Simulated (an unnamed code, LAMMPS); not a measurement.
## Glassy 32SiO2-46B2O3-11MgO-11CaO (mol %) (137 atoms): a reference run and its variants

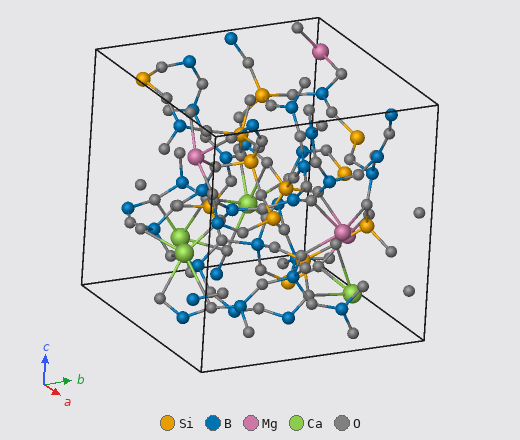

The cell (silicon orange, boron blue, magnesium pink, calcium green, oxygen grey). Bonds to atoms that aren't drawn are left out. Some periodic images of atoms are drawn too.

Density of this cell: 2.52 g/cm³. The cell holds 137 atoms: 12 Si, 34 B, 4 Mg, 4 Ca and 83 O. Cell: a = 11.464 Å, b = 11.464 Å, c = 11.464 Å, α = 90.0°, β = 90.0°, γ = 90.0°. 137 atoms (12 Si, 34 B, 4 Mg, 4 Ca, 83 O) placed at random at 2.18 g/cm³, melted at 3000 K for 20 ps at fixed volume with the Buckingham and Coulomb pair potential of Guillot and Sator (Geochim. Cosmochim. Acta 71, 1249 (2007)) with the boron terms of Wang et al. (J. Non-Cryst. Solids 498, 294 (2018)). Quenched from 3000 K to 300 K at 1000 K/ps and fixed volume, held 10 ps at zero pressure.

Geometry: as built.

Reference run: Kohn-Sham DFT, PBE, PAW (set soft_2), plane waves (unnamed code), cutoff 420 eV, Γ point, fermi-dirac smearing of 0.05 eV.

* r.m.s. force component: 1.122 eV/Å
* pressure: -2.471 GPa
* gap (highest filled to lowest empty level): 3.136 eV
* SCF cycles: 10
* time: 32 s on 4 threads of Arm Neoverse V2, shared host

Variants, in no order:
A. functional PBEsol
B. cutoff 250 eV
C. cutoff 600 eV
D. dispersion D3(BJ)+ATM
E. k-mesh 2×2×2

**Question.** Rank the variants by how far their forces lie from the reference's, least first.

C, E, D, A, B.

```csv
variant,"Δ force, r.m.s. (meV/Å)",share of r.m.s. force (%)
C. cutoff 600 eV,0.997,0.0889
E. k-mesh 2×2×2,2.08,0.185
D. dispersion D3(BJ)+ATM,9.78,0.872
A. functional PBEsol,52.7,4.70
B. cutoff 250 eV,228,20.3
```

[Logs are printed without paths, hosts, clocks, repeated set-up lines and the standing remarks that a program may print on its own settings, such as how far it seeks lower states.]

[Hosts, paths, dates, database ids (printed as entryN), source tags and the programs' standing remarks are cut or masked in the printed files.]
